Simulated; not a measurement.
## Run report: Ta4N5, single-point calculation

- system: Ta4N5 (9 atoms in the cell)
- method: DFT PBE, scalar-relativistic, plane waves, PAW, spin-polarised

The structure derives from a Materials Project entry. It belongs to a series of runs on one base structure; here: structure listed in a database for this formula (I4/m, No. 87). Figures and captions count atoms from 1; the log counts them from 0 in places.

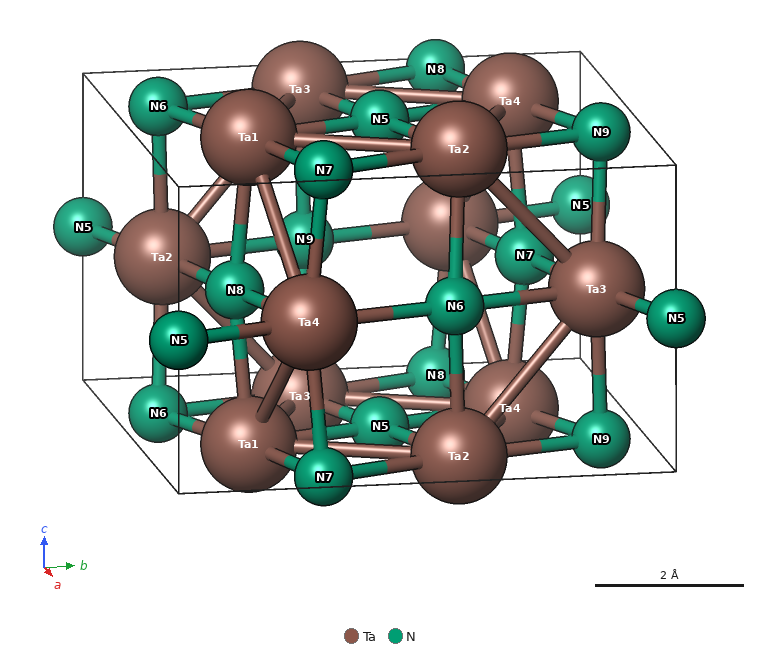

**Figure 1.** The structure (ball-and-stick view of the cell 2 times as large as that of the calculation, set on its symmetry axes, seen slightly off an axis; atoms are numbered from 1 in the order of the input).

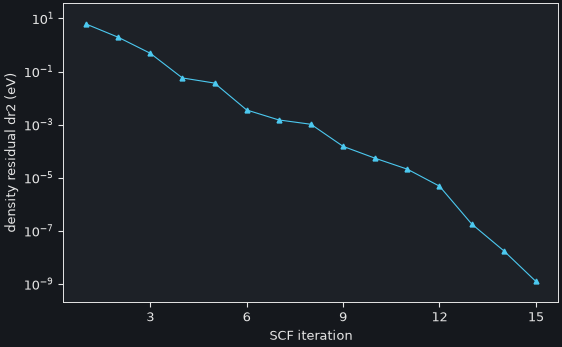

**Figure 2.** Convergence of the self-consistent field: density residual dr2 against the SCF iteration. The residual falls at every step.

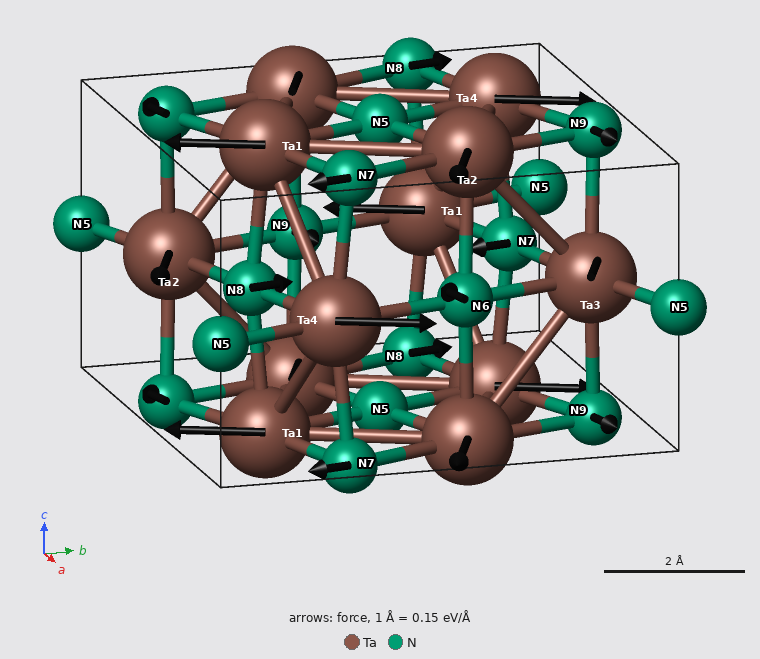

**Figure 3.** Forces on the atoms as black arrows (ball-and-stick view of the cell 2 times as large as that of the calculation, set on its symmetry axes, seen slightly off an axis; atoms are numbered from 1 in the order of the input). The largest act on all 4 Ta atoms (0.22 eV/Å); N6, N7, N8, N9 (0.10 eV/Å). The geometry is not a stationary point of this energy.

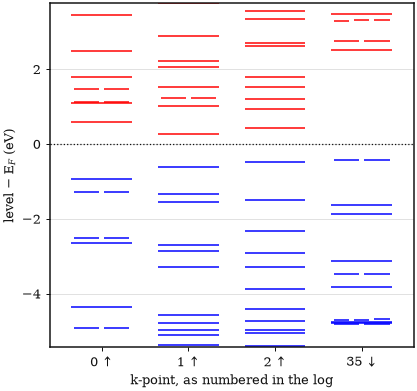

**Figure 4.** Kohn–Sham levels near the Fermi level (dotted) at the few k-points that the log prints; levels within 0.02 eV of each other stand side by side. The system is metallic on the full mesh.

These pictures come from the run below.

Input file
```yaml
crystal:
  lattice:
    - [-3.4362702628, 3.4362702628, 2.1374763015]
    - [3.4362702628, -3.4362702628, 2.1374763015]
    - [3.4362702628, 3.4362702628, -2.1374763015]
  atoms:
    - { symbol: Ta, position: [0.78282472, 0.60542174, 0.38824646], spin: 1.0 }
    - { symbol: Ta, position: [0.39457826, 0.78282472, 0.17740297], spin: 1.0 }
    - { symbol: Ta, position: [0.60542175, 0.21717528, 0.82259703], spin: 1.0 }
    - { symbol: Ta, position: [0.21717528, 0.39457825, 0.61175354], spin: 1.0 }
    - { symbol: "N", position: [0.5, 0.5, 0.0] }
    - { symbol: "N", position: [0.90846657, 0.30903948, 0.21750605] }
    - { symbol: "N", position: [0.69096052, 0.90846657, 0.59942709] }
    - { symbol: "N", position: [0.30903948, 0.09153343, 0.40057291] }
    - { symbol: "N", position: [0.09153343, 0.69096052, 0.78249395] }
basis:
  ecutwfc: 420
kpoints:
  mp_grid: { grid: [6, 6, 6] }
hamiltonian:
  xc: pbe
scf:
  occupations: { method: gaussian, width: 0.1 }
  lower_state_search: "off"
output:
  forces: true
  stress: true
  eigenvalues: true
  populations: true
magnetization:
  spin_polarized: true
```

Command:
```bash
dft run input.yaml --threads 1 --pin off --max-ram 2560MiB --backend cpu --events-out ev --progress --plain --runs-dir out
```

Output
```
Engine: dft, x86_64-unknown-linux-gnu
Pseudopotentials: kind: paw
Pseudopotential: Ta, paw, valence charge 13, recommended cutoff 420 eV (normal), Ta.paw
Pseudopotential: N, paw, valence charge 5, recommended cutoff 420 eV (normal), N.paw
Functional definition: PBE
  parameter kappa = 0.804
  parameter beta = 0.06672455060314922
  exchange = pbe_x(kappa = kappa, mu = beta*pi^2/3)
  correlation = pbe_c(beta = beta)
Crystal: 9 atoms, lattice volume = 100.957 Å³
Basis set: ecut = 420 eV, 1987 PW (Γ), exchange–correlation on 72×72×72 points (8 copies of the dense FFT grid, shifted against one another)
Bands: 50, of which v1, the nominal top of the filled ones, is band 39 counted from 1 (38 counted from 0)
Symmetry: 8 space group operations
Space group: I4/m (ITA 87), of the structure as read, at distance tolerance 4.7e-5 Å
Magnetic group: BNS 87.75 (UNI 735), of the structure as read, at distance tolerance 4.7e-5 Å
k-points: 36 of 216
Non-local potential: Ta, projectors of the file, l = 0: 3, l = 1: 2, l = 2: 2, l = 3: 1
Non-local potential: N, projectors of the file, l = 0: 2, l = 1: 2, l = 2: 1
PAW form: soft (Blöchl's): semilocal exchange-correlation on the pseudo side does not see the compensation charge
PAW one-centre angular grid: Ta, 590 points (default); XC on 64 Gauss nodes
PAW one-centre angular grid: N, 110 points (default); XC on 64 Gauss nodes
Initial density: superposition of atomic densities (chi_scale 0.1, normalization cell, long waves kept (reshape's long-wave potential 0.01 eV rms))
Starting moments: Σ|m| = 4 μB on 4 of 9 sites
Initial wavefunctions: pseudopotential atomic-orbital guess
Functional: x = pbe(κ = 0.804, μ = 0.2195149727645171), c = pbe(β = 0.06672455060314922)
SCF iter   1: F=—  HF=-41659.646261 eV  |F-HF|=—  |Δ(HF+E_count)|=         —  Δρ=5.39e-2 (↑5.39e-2 ↓5.10e-2)  dr2=6.16e0  dr2_m=1.28e0  M=0.331 μB ∫|m|=0.602 μB  β_m=0.30  ethr=3.10e-3  ⟨swp⟩=6.1  Hψ=14129  notcnv=0
preconditioner: auto → Kerker (q_TF=auto, 2.608 Å⁻¹)  [metal: Δε(μ)=0.025 eV  Ē_g=10.505 eV  σ=0.100 eV  W_gap=0.14  n_scr=36 (ndim 8)  ℏωp=24.8 eV  f_vac=0.000  D(μ)=1.89/eV (n_scr^D=16)]
spin=Collinear: Kerker preconditioning applied to the charge; magnetization (m = ρ↑ − ρ↓) channel mixes plain (no charge-response kernel on spin).
SCF iter   2: F=—  HF=-41658.864908 eV  |F-HF|=—  |Δ(HF+E_count)|=   7.81e-1  Δρ=3.49e-2 (↑3.45e-2 ↓3.49e-2)  dr2=1.96e0  dr2_m=6.55e-1  M=0.248 μB ∫|m|=0.484 μB  β_m=0.30  ethr=3.10e-3  ⟨swp⟩=2.2  Hψ=5822  notcnv=0  defer=321
SCF iter   3: F=—  HF=-41658.684022 eV  |F-HF|=—  |Δ(HF+E_count)|=   1.81e-1  Δρ=2.48e-2 (↑2.05e-2 ↓2.48e-2)  dr2=4.87e-1  dr2_m=3.35e-1  M=0.200 μB ∫|m|=0.402 μB  β_m=0.30  ethr=2.55e-3  ⟨swp⟩=2.2  Hψ=5421  notcnv=0  defer=321
SCF iter   4: F=—  HF=-41658.670540 eV  |F-HF|=—  |Δ(HF+E_count)|=   1.35e-2  Δρ=1.41e-2 (↑1.41e-2 ↓1.40e-2)  dr2=5.72e-2  dr2_m=1.73e-1  M=0.165 μB ∫|m|=0.325 μB  β_m=0.30  ethr=6.32e-4  ⟨swp⟩=2.9  Hψ=6181  notcnv=0  defer=298
SCF iter   5: F=—  HF=-41658.701164 eV  |F-HF|=—  |Δ(HF+E_count)|=   3.06e-2  Δρ=1.03e-2 (↑1.02e-2 ↓1.03e-2)  dr2=3.67e-2  dr2_m=9.04e-2  M=0.131 μB ∫|m|=0.261 μB  β_m=0.30  ethr=7.43e-5  ⟨swp⟩=1.7  Hψ=4083  notcnv=0  defer=298
SCF iter   6: F=—  HF=-41658.721576 eV  |F-HF|=—  |Δ(HF+E_count)|=   2.04e-2  Δρ=7.35e-3 (↑7.35e-3 ↓7.11e-3)  dr2=3.56e-3  dr2_m=4.76e-2  M=0.104 μB ∫|m|=0.209 μB  β_m=0.30  ethr=4.77e-5  ⟨swp⟩=2.0  Hψ=4697  notcnv=0  defer=298
SCF iter   7: F=—  HF=-41658.732419 eV  |F-HF|=—  |Δ(HF+E_count)|=   1.08e-2  Δρ=5.33e-3 (↑5.33e-3 ↓5.23e-3)  dr2=1.50e-3  dr2_m=2.54e-2  M=0.082 μB ∫|m|=0.168 μB  β_m=0.30  ethr=4.63e-6  ⟨swp⟩=2.0  Hψ=4534  notcnv=0  defer=298
Mixer restart at iter 7: flushing history
spin-set hold released at iteration 7 (site moments contracting): the magnetisation degrees of freedom join the quasi-Newton model from the next iteration; the mixer history was flushed
SCF iter   8: F=—  HF=-41658.738352 eV  |F-HF|=—  |Δ(HF+E_count)|=   5.93e-3  Δρ=3.89e-3 (↑3.89e-3 ↓3.86e-3)  dr2=1.03e-3  dr2_m=1.36e-2  M=0.064 μB ∫|m|=0.135 μB  β_m=0.65  ethr=1.94e-6  ⟨swp⟩=2.2  Hψ=4335  notcnv=0  defer=298
SCF iter   9: F=—  HF=-41658.746549 eV  |F-HF|=—  |Δ(HF+E_count)|=   8.20e-3  Δρ=3.87e-4 (↑3.87e-4 ↓3.56e-4)  dr2=1.52e-4  dr2_m=1.12e-4  M=0.009 μB ∫|m|=0.026 μB  β_m=0.82  ethr=1.33e-6  ⟨swp⟩=3.2  Hψ=6805  notcnv=0  defer=298
SCF iter  10: F=—  HF=-41658.746806 eV  |F-HF|=—  |Δ(HF+E_count)|=   2.58e-4  Δρ=1.45e-4 (↑1.13e-4 ↓1.45e-4)  dr2=5.40e-5  dr2_m=9.63e-6  M=0.002 μB ∫|m|=0.008 μB  β_m=0.91  ethr=1.98e-7  ⟨swp⟩=2.3  Hψ=5733  notcnv=0  defer=298
SCF iter  11: F=—  HF=-41658.746858 eV  |F-HF|=—  |Δ(HF+E_count)|=   5.14e-5  Δρ=5.64e-5 (↑5.42e-5 ↓5.64e-5)  dr2=2.10e-5  dr2_m=8.14e-8  M=-0.000 μB ∫|m|=0.001 μB  β_m=0.86  ethr=7.02e-8  ⟨swp⟩=2.3  Hψ=5727  notcnv=0  defer=298
SCF iter  12: F=—  HF=-41658.746861 eV  |F-HF|=—  |Δ(HF+E_count)|=   2.93e-6  Δρ=3.02e-5 (↑3.02e-5 ↓2.40e-5)  dr2=4.80e-6  dr2_m=2.66e-7  M=-0.000 μB ∫|m|=0.001 μB  β_m=0.93  ethr=2.73e-8  ⟨swp⟩=2.0  Hψ=4830  notcnv=0  defer=298
SCF iter  13: F=—  HF=-41658.746864 eV  |F-HF|=—  |Δ(HF+E_count)|=   2.98e-6  Δρ=6.50e-6 (↑6.50e-6 ↓4.85e-6)  dr2=1.82e-7  dr2_m=1.48e-8  M=-0.000 μB ∫|m|=0.000 μB  β_m=0.96  ethr=6.23e-9  ⟨swp⟩=2.0  Hψ=4918  notcnv=0  defer=298
iter 14 did not close the SCF: its close was put off for a magnetic moment that had not settled (scf_convergence_deferred on its scf_iter line)
SCF iter  14: F=-41658.746864 eV  HF=-41658.746864 eV  |F-HF|=1.32e-8  |Δ(HF+E_count)|=   7.09e-8  Δρ=2.33e-6 (↑1.76e-6 ↓2.33e-6)  dr2=1.77e-8  dr2_m=3.20e-10  M=0.000 μB ∫|m|=0.000 μB  β_m=0.86  ethr=1.30e-10  ⟨swp⟩=13.0  Hψ=15430  notcnv=0
SCF iter  15: F=-41658.746864 eV  HF=-41658.746864 eV  |F-HF|=1.38e-10  |Δ(HF+E_count)|=   2.93e-9  Δρ=6.25e-7 (↑4.93e-7 ↓6.25e-7)  dr2=1.24e-9  dr2_m=6.29e-11  M=0.000 μB ∫|m|=0.000 μB  ethr=2.30e-11  ⟨swp⟩=2.0  Hψ=9547  notcnv=0
WARN: the starting moments were not kept: the SCF closed with an absolute magnetisation of 1.8e-5 μB, where they sum to 4 μB in size (4 sites). That is at most 0.1 of that sum. Measured as dr2_m measures the in/out step, that magnetisation stands 1.7e-11 eV from none, at or under the dr2_threshold of 1.0e-7 eV: it is no larger than a step whose dr2_m would equal this threshold. The system may hold no moment; this SCF shows only that its start led to no more than that. To try another start: raise the starting moments (crystal.atoms[].spin, magnetization.per_species, magnetization.initial_magnetization, or on a non-collinear deck that types none of these the spinor_matrix: blocks that start its atoms; where the total moment is fixed, keep their sum and leave initial_magnetization as it is; typed ones take the place of any that the run laid by itself, positive ones on a crystal's lanthanoids without a Hubbard term where scf.initial_density.shell_occupations: [] is typed) or, if the notice of its spin-set hold's release reads "site moments contracting" or "site moments show no strong build", lengthen the hold (scf.mixing.spin_hold: { on: { confirm: 4 } }). Each may lead to a state that holds a moment. A second SCF, from the converged charge density, with the starting moments and any scf.initial_density.shell_occupations laid on it anew, would have followed, and was not run: the deck does not ask for one (magnetization.retry_lost_moments is false, the default). To let it run, set magnetization.retry_lost_moments: true and run the deck again, where that key's refused combinations let it; where memory then withholds it, that run's warning says so.
SCF 1 converged in 15 iterations: F = -41658.746864 eV  dr2 = 1.24e-9
  greatest PAW one-centre occupation: 0.999 electrons in one spin orbital (limit 2), on the Ta atom at site 3 (counted from 0), in its partial waves of l = 0
SCF converged after 15 iterations
Magnetization: 0.0000 μB (38.5000 up, 38.5000 down)
Absolute magnetization: 0.0000 μB (∫|ρ↑−ρ↓|, with the PAW one-centre terms)
Spin contamination: 0.0000 ħ² per cell (⟨S²⟩ above its minimum at these occupations)
Per-site moments (μB) at R_I (Å): [(1.1733621533132553e-6, 0.855675207006492), (1.1733621533174257e-6, 0.8556752070064918), (1.1733621534097218e-6, 0.8556752070064921), (1.1733621532435884e-6, 0.8556752070064918), (-1.5477279703207395e-7, 0.8556752070064918), (-8.538980333770389e-7, 0.8857109490680667), (-8.538980333896805e-7, 0.8857109490680665), (-8.538980334831691e-7, 0.8857109490680667), (-8.538980333569202e-7, 0.8857109490680665)]
Free energy (F): -41658.746864 eV
Harris-Foulkes:  -41658.746864 eV  (|F-HF|=1.38e-10)
Internal energy: -41658.735961 eV  (E = F + TS)
E sigma→0 (E₀):  -41658.741412 eV
Entropy (-TS):   -0.010903 eV (-1.211 meV/atom)
Fermi energy:    18.055355 eV
--- Per-component energies (eV) ---
  E_band       = -355.988680
  E_kinetic    = 2125.413865
  E_local      = -3256.773016  (includes V_loc(G=0)·N_el)
  E_nonlocal   = 285.218857
  E_hartree    = 1121.695769
  E_xc         = -1178.513235
  E_vxc        = -1203.899667  (∫ρ·V_xc dr)
  E_paw        = -34223.987332  (= ΣΔE_a)
  E_vpaw       = -549.340912  (= ΣTr[D̂ρ^β])
  E_aug_tail   = 0.001142  (compensation charges beyond the density's cutoff)
  E_ewald      = -6531.792010
  E_smearing   = -0.010903  (= −TS)
  E_closure    = 0.000000  (closes the sum)
  Σ components = -41658.746864   (vs F -41658.746864, Δ=0.00e0)
--- Forces (eV/Å), atoms counted from 1 ---
  atom   1  Ta    -0.08551509     0.20323546    -0.00000000
  atom   2  Ta     0.20323546     0.08551509     0.00000000
  atom   3  Ta    -0.20323546    -0.08551509     0.00000000
  atom   4  Ta     0.08551509    -0.20323546     0.00000000
  atom   5  N     -0.00000000    -0.00000000    -0.00000000
  atom   6  N     -0.10128517     0.02317183     0.00000000
  atom   7  N      0.02317183     0.10128517     0.00000000
  atom   8  N     -0.02317183    -0.10128517     0.00000000
  atom   9  N      0.10128517    -0.02317183     0.00000000
  max |Σ_I F_I| component: 2.43e-17 eV/Å
--- Stress (GPa, compression-positive) ---
        2.770446       0.000000       0.000000
       -0.000000       2.770446       0.000000
        0.000000       0.000000       4.345908
  P = ⅓ Tr σ = 3.2956 GPa (32.956 kbar)
--- Band table (eV; the first three rows and the last of 72) ---
  k-point 0 ↑: bands = ["-51.1116", "-51.0434", "-51.0377", "-51.0377", "-17.9953", "-17.9755", "-17.8527", "-17.8527", "-17.8407", "-17.8407", "-17.6549", "-17.5272", "-17.4916", "-17.4529", "-17.3267", "-17.3267", "0.3232", "2.1386", "2.1386", "2.5578", "2.7583", "10.8576", "10.8576", "11.3187", "11.4699", "11.7987", "12.3795", "12.3795", "12.5671", "12.5815", "13.1399", "13.1399", "13.6909", "15.4232", "15.5342", "15.5342", "16.7746", "16.7746", "17.1219", "18.6522", "19.1510", "19.1743", "19.1743", "19.5401", "19.5401", "19.8592", "20.5458", "21.5063", "22.0120", "22.0685"]
  k-point 1 ↑: bands = ["-51.1078", "-51.0520", "-51.0374", "-51.0332", "-18.0124", "-17.9468", "-17.8853", "-17.8601", "-17.8420", "-17.8112", "-17.6274", "-17.5077", "-17.4947", "-17.4591", "-17.3662", "-17.3266", "0.4825", "1.9942", "2.1340", "2.4789", "2.7990", "10.6389", "10.7008", "11.5334", "11.6524", "11.7791", "12.3471", "12.5944", "12.6940", "12.9479", "13.0982", "13.2755", "13.4794", "14.7811", "15.1873", "15.3585", "16.5051", "16.7142", "17.4444", "18.3243", "19.0681", "19.2795", "19.2820", "19.5790", "20.1160", "20.2733", "20.9472", "21.8285", "21.9080", "21.9909"]
  k-point 2 ↑: bands = ["-51.0973", "-51.0663", "-51.0369", "-51.0300", "-18.0303", "-17.9493", "-17.8902", "-17.8561", "-17.8448", "-17.7487", "-17.5745", "-17.5047", "-17.4923", "-17.4781", "-17.4485", "-17.3255", "0.8963", "1.7755", "2.0916", "2.2674", "2.7833", "10.5534", "10.6728", "11.6609", "11.6822", "12.2768", "12.4217", "12.6134", "12.6494", "12.9945", "13.0942", "13.3233", "13.6547", "14.1742", "14.7776", "15.1475", "15.7446", "16.5651", "17.5877", "18.4750", "18.9960", "19.2587", "19.5849", "19.8381", "20.6882", "20.7683", "21.3962", "21.6085", "21.8407", "21.8792"]
  k-point 35 ↓: bands = ["-51.0735", "-51.0735", "-51.0471", "-51.0364", "-18.0188", "-18.0128", "-17.8687", "-17.7870", "-17.7870", "-17.6829", "-17.5900", "-17.5900", "-17.5418", "-17.5418", "-17.4309", "-17.2947", "1.6862", "1.8212", "1.8212", "1.9727", "2.4970", "10.7089", "10.7089", "11.0972", "11.1012", "12.0909", "13.2368", "13.2368", "13.2821", "13.3113", "13.3597", "13.3597", "13.3780", "14.2481", "14.5805", "14.5805", "14.9293", "16.1858", "16.4341", "17.6184", "17.6184", "20.5614", "20.8134", "20.8134", "21.3544", "21.3629", "21.3629", "21.5246", "22.1715", "22.1760"]
--- Löwdin populations: 9 sites ---
  site symbol       q [e]    m [muB]
     0     Ta     12.0094     0.0000
     1     Ta     12.0094     0.0000
     2     Ta     12.0094     0.0000
     3     Ta     12.0094     0.0000
     4      N      5.6559    -0.0000
     5      N      5.7480    -0.0000
     6      N      5.7480    -0.0000
     7      N      5.7480    -0.0000
     8      N      5.7480    -0.0000
  spilling = 0.004080 (of n_electrons = 77.000000)
```

File populations.tsv
```
# site	symbol	l	j	q_up	q_dn
# orbitals = lowdin
# n_electrons = 77.000000
# spilling = 0.004080
0	Ta	0_5S	-	0.976290	0.976290
0	Ta	0_6S	-	0.248788	0.248787
0	Ta	1_5P	-	2.992409	2.992409
0	Ta	2_5D	-	1.787240	1.787236
1	Ta	0_5S	-	0.976290	0.976290
1	Ta	0_6S	-	0.248788	0.248787
1	Ta	1_5P	-	2.992409	2.992409
1	Ta	2_5D	-	1.787240	1.787236
2	Ta	0_5S	-	0.976290	0.976290
2	Ta	0_6S	-	0.248788	0.248787
2	Ta	1_5P	-	2.992409	2.992409
2	Ta	2_5D	-	1.787240	1.787236
3	Ta	0_5S	-	0.976290	0.976290
3	Ta	0_6S	-	0.248788	0.248787
3	Ta	1_5P	-	2.992409	2.992409
3	Ta	2_5D	-	1.787240	1.787236
4	N	0_2S	-	0.749361	0.749361
4	N	1_2P	-	2.078564	2.078564
5	N	0_2S	-	0.753923	0.753923
5	N	1_2P	-	2.120101	2.120102
6	N	0_2S	-	0.753923	0.753923
6	N	1_2P	-	2.120101	2.120102
7	N	0_2S	-	0.753923	0.753923
7	N	1_2P	-	2.120101	2.120102
8	N	0_2S	-	0.753923	0.753923
8	N	1_2P	-	2.120101	2.120102
```

Results in brief

| quantity | value |
| --- | --- |
| outcome | converged |
| space group (tolerance 0.01 Å) | I4/m (87) |
| electrons treated | 77 |
| free energy | −41658.7469 eV |
| Fermi energy | 18.055 eV |
| gap on the k-point mesh | none (metallic) |
| net moment of the cell | 0.00 μB |
| integrated absolute moment | 0.00 μB |
| pressure | 3.30 GPa |
| largest force (length of the vector) | 0.220 eV/Å |
| hardware | 1 thread of Intel Xeon @ 2.50GHz (Skylake/Cascade Lake), 12 GiB of memory available, shared host |
| wall time | 52 s |
| peak memory | 0.58 GiB |

Remarks

Warnings of the run: some starting moments were not kept. Spin–orbit coupling is left out, which matters for Ta.
